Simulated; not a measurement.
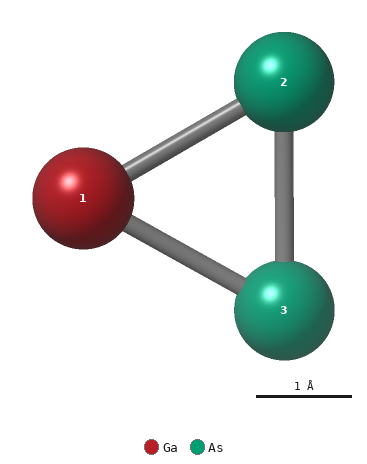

*The structure as given in the input (ball-and-stick view, seen on its broad side; atoms are numbered from 1 in the order of the input). Sticks mark near contacts.*

Bond lengths as drawn: As–As 2.41 Å and As–Ga 2.45 Å.

**Run report: GaAs2, single-point calculation**

- system: GaAs2, multiplicity 4
- method: UHF-MP2, frozen core/def2-TZVP

The geometry comes from this level: r2SCAN-D4/def2-TZVP.

Input file:
```yaml
crystal:
  periodic: [false, false, false]
  atoms:
    - {symbol: Ga, position_ang: [-0.400307, -1.360418, -0.046622]}
    - {symbol: As, position_ang: [0.711433, 0.492827, 1.099015]}
    - {symbol: As, position_ang: [-0.311125, 0.867592, -1.052392]}
basis:
  gaussian: {orbitals: def2-TZVP, initial_orbitals: start.molden}
magnetization: {spin_polarized: true, initial_magnetization: 3}
correlation: {method: mp2}
scf: {omitted_lower_state_checks: [starts]}
output: {orbitals: {seedname: orbitals}}
```

Run as:
```bash
dft run in.yaml --threads 4 --pin off --events-out ev --progress --plain --max-ram 3916MiB
```

Log:
```
Functional definition: HF
  name "HF"
  cite "Fock, Z. Phys. 61, 126 (1930) doi:10.1007/BF01340294"
  parent pbe
  exchange = exact_x
  correlation = 0
these checks for a lower state are left out or cut short: starts
974 factors; integrals over basis functions are off by at most 9.5e-4 eV
mean field evaluation 1: about -173924.5372 eV, gradient 2.6e1 eV
mean field evaluation 2: about -173925.4828 eV, gradient 1.3e0 eV
mean field evaluation 4: about -173925.7107 eV, gradient 8.2e-1 eV
mean field evaluation 8: about -173925.7167 eV, gradient 4.9e-4 eV
mean field -173925.71670361 eV, -6391.6521977725 hartree, gradient 2.6e-6 eV, S^2 3.879521; 0 other end points of the search recorded, 0 dependent functions left out
27 core orbitals not correlated: weight in the atoms' cores, before any rotation towards them, 1.000 or more for the frozen orbitals, at most 0.000 for the correlated occupied ones
reference -173925.71670361 eV, -6391.6521977725 hartree; 23, 20 occupied and 94, 97 virtual orbitals, 974 factors
second order -18.45083460 eV of doubles, -0.00000000 eV of singles
Total energy: -173944.16753821 eV, -6392.3302534377 hartree
Checks for a lower state left out: starts
```

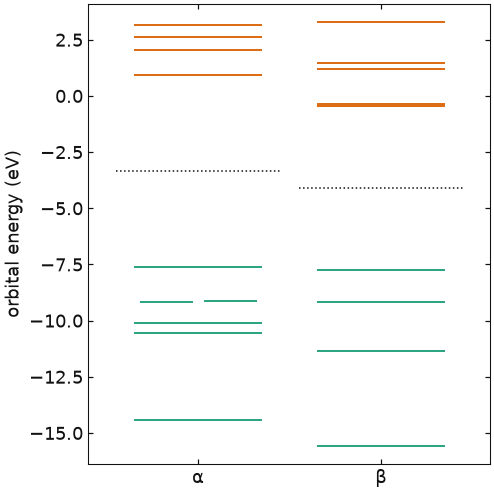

*Orbital energies near the frontier for α and β spins; the dotted line parts filled from empty levels, and levels within 0.02 eV of each other stand side by side.*

α: highest filled −7.62 eV, lowest empty 0.92 eV, 8.54 eV apart; β: highest filled −7.75 eV, lowest empty −0.46 eV, 7.29 eV apart.

Summary:

```tsv
quantity	value
outcome	converged
total energy	−173944.1675 eV
mean-field energy	−173925.7167 eV
⟨S²⟩	3.880
SCF solution under orbital rotations	stable
HOMO (either spin)	−7.62 eV
LUMO (either spin)	−0.46 eV
hardware	4 threads of Arm Neoverse V1, 95 GiB of memory available, shared host
wall time	5.5 s (CPU time 20 s)
peak memory	0.48 GiB
```
